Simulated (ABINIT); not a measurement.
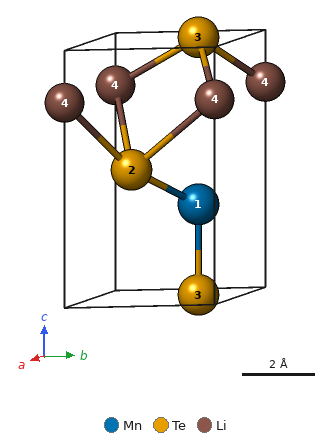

Figure 1. The structure (ball-and-stick view of the cell of the calculation, seen slightly off an axis; atoms are numbered from 1 in the order of the input). An atom can appear more than once, as a periodic image.

# Hubbard response calculation of LiMnTe$_{2}$ (part 1 of 4)

The run: hubbard response calculation of LiMnTe$_{2}$ (P3m1, 4 atoms in the cell). Method and program: Kohn-Sham DFT of a periodic cell, PBEsol, DFT+U, unnamed-code PAW PBE default generated set, frozen core, spin-polarised (ABINIT 10.8.3).

The structure derives from a Materials Project entry.

Input
```
# Datasets
ndtset 3

# Pseudopotentials
pp_dirpath "./"
pseudos "Mn.GGA_PBE-dft.xml, Te.GGA_PBE-dft.xml, Li.GGA_PBE-dft.xml"

# Structure
acell 4.2406759371 4.2406759372 7.213493 Angstrom
rprim
     1.0000000000     0.0000000000     0.0000000000
    -0.5000000000     0.8660254038     0.0000000000
     0.0000000000     0.0000000000     1.0000000000
ntypat 3
znucl 25 52 3
natom 4
typat 1 2 2 3
xred
            1/3            2/3   0.3487700000
            2/3            1/3   0.5096570000
            1/3            2/3   0.9973020000
            0.0            0.0   0.7969710000

# Plane-wave basis
ecut 15.4
pawecutdg 30.8
pawxcdev 0
pawovlp 30

# k points
kptopt 2
ngkpt 4 4 2
nshiftk 1
shiftk 0.0 0.0 0.0

# Exchange and correlation
ixc -116133

# Bands and occupations
nband 31
occopt 3
tsmear 0.05 eV

# Spin
nsppol 2
spinat
     0.0000000000     0.0000000000     4.0000000000
     0.0000000000     0.0000000000     0.0000000000
     0.0000000000     0.0000000000     0.0000000000
     0.0000000000     0.0000000000     0.0000000000
nsym 1

# DFT+U
usepawu 1
lpawu 2 -1 -1
upawu 2.0 0.0 0.0 eV
jpawu 0.0 0.0 0.0 eV
dmatpuopt 1

# SCF cycle
nstep 120
tolvrs 1.0e-9

# Output
prteig 0
prtebands 0
prtden 0
prtwf 0

# Linear response
irdwfk 1
macro_uj 1
pawujat 1
pawujv1 -0.1 eV
pawujv2 0.05 eV
pawujv3 0.1 eV
```

File gs.abi
```
# Pseudopotentials
pp_dirpath "./"
pseudos "Mn.GGA_PBE-dft.xml, Te.GGA_PBE-dft.xml, Li.GGA_PBE-dft.xml"

# Structure
acell 4.2406759371 4.2406759372 7.213493 Angstrom
rprim
     1.0000000000     0.0000000000     0.0000000000
    -0.5000000000     0.8660254038     0.0000000000
     0.0000000000     0.0000000000     1.0000000000
ntypat 3
znucl 25 52 3
natom 4
typat 1 2 2 3
xred
            1/3            2/3   0.3487700000
            2/3            1/3   0.5096570000
            1/3            2/3   0.9973020000
            0.0            0.0   0.7969710000

# Plane-wave basis
ecut 15.4
pawecutdg 30.8
pawxcdev 0
pawovlp 30

# k points
kptopt 2
ngkpt 4 4 2
nshiftk 1
shiftk 0.0 0.0 0.0

# Exchange and correlation
ixc -116133

# Bands and occupations
nband 31
occopt 3
tsmear 0.05 eV

# Spin
nsppol 2
spinat
     0.0000000000     0.0000000000     4.0000000000
     0.0000000000     0.0000000000     0.0000000000
     0.0000000000     0.0000000000     0.0000000000
     0.0000000000     0.0000000000     0.0000000000
nsym 1

# DFT+U
usepawu 1
lpawu 2 -1 -1
upawu 2.0 0.0 0.0 eV
jpawu 0.0 0.0 0.0 eV
dmatpuopt 1

# SCF cycle
nstep 120
tolvrs 1.0e-9

# Output
prteig 0
prtebands 0
prtden 0
```

Run on 1 thread of Arm Neoverse V2, 112 GiB of memory available, shared host.

Launched with:
```bash
abinit gs.abi > log 2>&1
ln -s gso_WFK runi_DS1_WFK
ln -s gso_WFK runi_DS2_WFK
ln -s gso_WFK runi_DS3_WFK
abinit run.abi > log 2>&1
lruj runo_DS1_LRUJ.nc runo_DS2_LRUJ.nc runo_DS3_LRUJ.nc > lruj.log 2>&1
```

Log
```
.Version 10.8.3 of ABINIT
 DATASET    1 : space group P1 (#  1); Bravais aP (primitive triclinic)
================================================================================
 Values of the parameters that define the memory need for DATASET  1.
     intxc =       0    ionmov =       0      iscf =      17    lmnmax =      32
     lnmax =       9     mgfft =      50  mpssoang =       4    mqgrid =    3406
     natom =       4  nloc_mem =       2    nspden =       2   nspinor =       1
    nsppol =       2      nsym =       1    n1xccc =       1    ntypat =       3
    occopt =       3   xclevel =       2
       mpw =        2198          nfft =       45000          nkpt =          20
 PAW method is used; the additional fine FFT grid is defined by:
   mgfftf=        72    nfftf =    145800
================================================================================
================================================================================

 DATASET    2 : space group P1 (#  1); Bravais aP (primitive triclinic)
================================================================================
 Values of the parameters that define the memory need for DATASET  2.
     intxc =       0    ionmov =       0      iscf =      17    lmnmax =      32
     lnmax =       9     mgfft =      50  mpssoang =       4    mqgrid =    3406
     natom =       4  nloc_mem =       2    nspden =       2   nspinor =       1
    nsppol =       2      nsym =       1    n1xccc =       1    ntypat =       3
    occopt =       3   xclevel =       2
       mpw =        2198          nfft =       45000          nkpt =          20
 PAW method is used; the additional fine FFT grid is defined by:
   mgfftf=        72    nfftf =    145800
================================================================================
================================================================================

 DATASET    3 : space group P1 (#  1); Bravais aP (primitive triclinic)
================================================================================
 Values of the parameters that define the memory need for DATASET  3.
     intxc =       0    ionmov =       0      iscf =      17    lmnmax =      32
     lnmax =       9     mgfft =      50  mpssoang =       4    mqgrid =    3406
     natom =       4  nloc_mem =       2    nspden =       2   nspinor =       1
    nsppol =       2      nsym =       1    n1xccc =       1    ntypat =       3
    occopt =       3   xclevel =       2
       mpw =        2198          nfft =       45000          nkpt =          20
 PAW method is used; the additional fine FFT grid is defined by:
   mgfftf=        72    nfftf =    145800
================================================================================
================================================================================

--------------------------------------------------------------------------------
------------- Echo of variables that govern the present computation ------------
--------------------------------------------------------------------------------
 -outvars: echo values of preprocessed input variables --------
            acell      8.0137161098E+00  8.0137161100E+00  1.3631526181E+01 Bohr
              amu      5.49380500E+01  1.27600000E+02  6.94100000E+00
         atvshift1      -0.00367   -0.00367   -0.00367   -0.00367   -0.00367
                        -0.00367   -0.00367   -0.00367   -0.00367   -0.00367
                         0.00000    0.00000    0.00000    0.00000    0.00000
                         0.00000    0.00000    0.00000    0.00000    0.00000
                         0.00000    0.00000    0.00000    0.00000    0.00000
                         0.00000    0.00000    0.00000    0.00000    0.00000
                         0.00000    0.00000    0.00000    0.00000    0.00000
                         0.00000    0.00000    0.00000    0.00000    0.00000
         atvshift2       0.00184    0.00184    0.00184    0.00184    0.00184
                         0.00184    0.00184    0.00184    0.00184    0.00184
                         0.00000    0.00000    0.00000    0.00000    0.00000
                         0.00000    0.00000    0.00000    0.00000    0.00000
                         0.00000    0.00000    0.00000    0.00000    0.00000
                         0.00000    0.00000    0.00000    0.00000    0.00000
                         0.00000    0.00000    0.00000    0.00000    0.00000
                         0.00000    0.00000    0.00000    0.00000    0.00000
         atvshift3       0.00367    0.00367    0.00367    0.00367    0.00367
                         0.00367    0.00367    0.00367    0.00367    0.00367
                         0.00000    0.00000    0.00000    0.00000    0.00000
                         0.00000    0.00000    0.00000    0.00000    0.00000
                         0.00000    0.00000    0.00000    0.00000    0.00000
                         0.00000    0.00000    0.00000    0.00000    0.00000
                         0.00000    0.00000    0.00000    0.00000    0.00000
                         0.00000    0.00000    0.00000    0.00000    0.00000
           diemix      4.50000000E-01
        dmatpuopt           1
             ecut      1.54000000E+01 Hartree
           irdwfk           1
              ixc     -116133
           jdtset        1    2    3
           kptopt           2
         kptrlatt        4    0    0      0    4    0      0    0    2
          kptrlen      2.72630524E+01
            lpawu           2      -1      -1
         macro_uj        1
            natom           4
            nband          31
        natvshift        5
           ndtset           3
            ngfft          30      30      50
          ngfftdg          45      45      72
             nkpt          20
           nspden           2
           nsppol           2
            nstep         120
             nsym           1
           ntypat           3
           occopt           3
        pawecutdg      3.08000000E+01 Hartree
          pawovlp      3.0000000000E+01
           pawujv1    -3.6749322176E-03 Hartree
           pawujv2     1.8374661088E-03 Hartree
           pawujv3     3.6749322176E-03 Hartree
         pawxcdev           0
           prtden           0
        prtebands           0
           prteig           0
            prtwf           0
            rprim      1.0000000000E+00  0.0000000000E+00  0.0000000000E+00
                      -5.0000000000E-01  8.6602540380E-01  0.0000000000E+00
                       0.0000000000E+00  0.0000000000E+00  1.0000000000E+00
          spgroup           1
           spinat      0.0000000000E+00  0.0000000000E+00  4.0000000000E+00
                       0.0000000000E+00  0.0000000000E+00  0.0000000000E+00
                       0.0000000000E+00  0.0000000000E+00  0.0000000000E+00
                       0.0000000000E+00  0.0000000000E+00  0.0000000000E+00
           tolvrs      1.00000000E-09
           tsmear      1.83746611E-03 Hartree
            typat      1  2  2  3
            upawu      7.34986444E-02  0.00000000E+00  0.00000000E+00 Hartree
          usepawu           1
           useylm           1
           xangst     -3.3333216451E-11  2.4483553939E+00  2.5158499536E+00
                       2.1203379685E+00  1.2241776970E+00  3.6764072019E+00
                      -3.3333216451E-11  2.4483553939E+00  7.1940309959E+00
                       0.0000000000E+00  0.0000000000E+00  5.7489447297E+00
            xcart     -6.2990649987E-11  4.6267211534E+00  4.7542673862E+00
                       4.0068580549E+00  2.3133605767E+00  6.9474027389E+00
                      -6.2990649987E-11  4.6267211534E+00  1.3594748324E+01
                       0.0000000000E+00  0.0000000000E+00  1.0863931052E+01
             xred      3.3333333333E-01  6.6666666667E-01  3.4877000000E-01
                       6.6666666667E-01  3.3333333333E-01  5.0965700000E-01
                       3.3333333333E-01  6.6666666667E-01  9.9730200000E-01
                       0.0000000000E+00  0.0000000000E+00  7.9697100000E-01
            znucl       25.00000   52.00000    3.00000

================================================================================

 chkinp: Checking input parameters for consistency, jdtset=   1.

 chkinp: Checking input parameters for consistency, jdtset=   2.

 chkinp: Checking input parameters for consistency, jdtset=   3.

================================================================================
== DATASET  1 ==================================================================

--- !DatasetInfo
iteration_state: {dtset: 1, }
dimensions: {natom: 4, nkpt: 20, mband: 31, nsppol: 2, nspinor: 1, nspden: 2, mpw: 2198, }
cutoff_energies: {ecut:  15.4, pawecutdg:  30.8, }
electrons: {nelect:   5.00000000E+01, charge:   0.00000000E+00, occopt:   3.00000000E+00, tsmear:   1.83746611E-03, }
meta: {optdriver: 0, ionmov: 0, optcell: 0, iscf: 17, paral_kgb: 0, }
...

 Real(R)+Recip(G) space primitive vectors, cartesian coordinates (Bohr,Bohr^-1):
 R(1)=  8.0137161  0.0000000  0.0000000  G(1)=  0.1247861  0.0720453  0.0000000
 R(2)= -4.0068581  6.9400817  0.0000000  G(2)=  0.0000000  0.1440905  0.0000000
 R(3)=  0.0000000  0.0000000 13.6315262  G(3)=  0.0000000  0.0000000  0.0733594
 Unit cell volume ucvol=  7.5812884E+02 bohr^3
 Angles (23,13,12)=  9.00000000E+01  9.00000000E+01  1.20000000E+02 degrees

 Coarse grid specifications (used for wave-functions):

 getcut: wavevector=  0.0000  0.0000  0.0000  ngfft=  30  30  50
         ecut(hartree)=     15.400   => boxcut(ratio)=   2.07635

 Fine grid specifications (used for densities):

 getcut: wavevector=  0.0000  0.0000  0.0000  ngfft=  45  45  72
         ecut(hartree)=     30.800   => boxcut(ratio)=   2.11421

--- Pseudopotential description ------------------------------------------------
- pspini: atom type   1  psp file is ./Mn.GGA_PBE-dft.xml
 Pseudopotential format is: paw10
 basis_size (lnmax)=  9 (lmn_size= 31), orbitals=   0   0   0   1   1   2   2   2   3
 Spheres core radius: rc_sph= 2.63805767
 Shapefunction is NUMERIC type: directly read from atomic data file
 Radius for shape functions =  2.63805767
 Compensation charge density is not taken into account in XC energy/potential

- pspini: atom type   2  psp file is ./Te.GGA_PBE-dft.xml
 Pseudopotential format is: paw10
 basis_size (lnmax)=  8 (lmn_size= 32), orbitals=   0   0   1   1   2   2   3   3
 Spheres core radius: rc_sph= 2.63805767
 Shapefunction is NUMERIC type: directly read from atomic data file
 Radius for shape functions =  2.63805767
 Compensation charge density is not taken into account in XC energy/potential

- pspini: atom type   3  psp file is ./Li.GGA_PBE-dft.xml
 Pseudopotential format is: paw10
 basis_size (lnmax)=  6 (lmn_size= 14), orbitals=   0   0   0   1   1   2
 Spheres core radius: rc_sph= 2.63805767
 Shapefunction is NUMERIC type: directly read from atomic data file
 Radius for shape functions =  2.63805767
 Compensation charge density is not taken into account in XC energy/potential

   8.19698484E+03                                ecore*ucvol(ha*bohr**3)
--------------------------------------------------------------------------------

-inwffil : will read wavefunctions from disk file runi_DS1_WFK

 ******************************************
 DFT+U Method used: FLL
 ******************************************

================================================================================

--- !BeginCycle
iteration_state: {dtset: 1, }
solver: {iscf: 17, nstep: 120, nline: 4, wfoptalg: 10, }
tolerances: {tolvrs: 1.00E-09, }
...

     iter   Etot(hartree)      deltaE(h)  residm     nres2   difmagsph maxmagsph
 ETOT  1  -305.75801805803    -3.058E+02 6.871E-05 7.527E-03 4.352E+00 4.352E+00
 ETOT  2  -305.75800251950     1.554E-05 3.300E-05 4.348E-03 3.510E-03 4.354E+00
 ETOT  3  -305.75799719399     5.326E-06 1.024E-04 3.890E-04 9.722E-04 4.353E+00
 ETOT  4  -305.75799684255     3.514E-07 3.597E-05 1.420E-05 9.099E-05 4.353E+00
 ETOT  5  -305.75799690438    -6.183E-08 9.658E-05 5.871E-06 5.089E-05 4.353E+00
 ETOT  6  -305.75799695737    -5.299E-08 3.258E-05 1.866E-06 1.361E-04 4.353E+00
 ETOT  7  -305.75799698796    -3.060E-08 8.486E-05 1.115E-06 1.119E-04 4.353E+00
 ETOT  8  -305.75799701493    -2.696E-08 2.927E-05 5.894E-07 9.235E-05 4.353E+00
 ETOT  9  -305.75799703180    -1.687E-08 7.441E-05 3.625E-07 3.607E-05 4.353E+00
 ETOT 10  -305.75799704848    -1.668E-08 2.607E-05 1.417E-07 3.469E-05 4.353E+00
 ETOT 11  -305.75799705880    -1.032E-08 6.460E-05 2.773E-08 3.394E-05 4.353E+00
 ETOT 12  -305.75799706085    -2.052E-09 2.295E-05 5.750E-09 1.530E-05 4.353E+00
 ETOT 13  -305.75799706129    -4.332E-10 5.599E-05 1.263E-09 6.941E-06 4.353E+00
 ETOT 14  -305.75799706135    -6.293E-11 1.992E-05 6.357E-10 2.606E-06 4.353E+00

 At SCF step   14       nres2   =  6.36E-10 < tolvrs=  1.00E-09 =>converged.

 Cartesian components of stress tensor (hartree/bohr^3)
  sigma(1 1)=  5.65532658E-05  sigma(3 2)=  1.99914737E-11
  sigma(2 2)=  5.65533311E-05  sigma(3 1)= -2.26161751E-10
  sigma(3 3)= -2.65041000E-05  sigma(2 1)=  1.46712945E-10

--- !ResultsGS
iteration_state: {dtset: 1, }
comment   : Summary of ground state results
lattice_vectors:
- [  8.0137161,   0.0000000,   0.0000000, ]
- [ -4.0068581,   6.9400817,   0.0000000, ]
- [  0.0000000,   0.0000000,  13.6315262, ]
lattice_lengths: [   8.01372,    8.01372,   13.63153, ]
lattice_angles: [ 90.000,  90.000, 120.000, ] # degrees, (23, 13, 12)
lattice_volume:   7.5812884E+02
convergence: {deltae: -6.293E-11, res2:  6.357E-10, residm:  1.992E-05, diffor: null, }
etotal    :  -3.05757997E+02
entropy   :   0.00000000E+00
fermie    :   1.49741490E-02
cartesian_stress_tensor: # hartree/bohr^3
- [  5.65532658E-05,   1.46712945E-10,  -2.26161751E-10, ]
- [  1.46712945E-10,   5.65533311E-05,   1.99914737E-11, ]
- [ -2.26161751E-10,   1.99914737E-11,  -2.65041000E-05, ]
pressure_GPa:  -8.4931E-01
xred      :
- [  3.3333E-01,   6.6667E-01,   3.4877E-01, Mn]
- [  6.6667E-01,   3.3333E-01,   5.0966E-01, Te]
- [  3.3333E-01,   6.6667E-01,   9.9730E-01, Te]
- [  0.0000E+00,   0.0000E+00,   7.9697E-01, Li]
cartesian_forces: # hartree/bohr
- [ -1.73369488E-08,   2.39589180E-07,   5.50695247E-03, ]
- [  1.14264980E-07,  -1.12941189E-07,   1.62440184E-03, ]
- [ -1.37890198E-07,  -1.60725880E-07,  -7.36615694E-03, ]
- [  4.09621671E-08,   3.40778882E-08,   2.34802634E-04, ]
force_length_stats: {min:   2.34802640E-04, max:   7.36615694E-03, mean:   3.68307848E-03, }
...

 Integrated electronic and magnetization densities in atomic spheres:
 ------------------------------------------------------------------------------------------------------------
 Radius=ratsph(iatom), smearing ratsm=  0.0000. Diff(up-dn)=approximate z local magnetic moment.
    Atom    Radius    up_density   dn_density  Total(up+dn)  Diff(up-dn)
    1 Mn   2.63806     9.221199     4.868362     14.089561     4.352836
    2 Te   2.63806     7.041660     7.126939     14.168599    -0.085279
    3 Te   2.63806     6.927464     7.150859     14.078323    -0.223394
    4 Li   2.63806     1.280761     1.272724      2.553485     0.008036
 ------------------------------------------------------------------------------------------------------------
  Sum:                24.471084    20.418885     44.889968     4.052199
 Total magnetization (from the atomic spheres):                4.052199
 Total magnetization (exact up - dn):                          4.184530
```
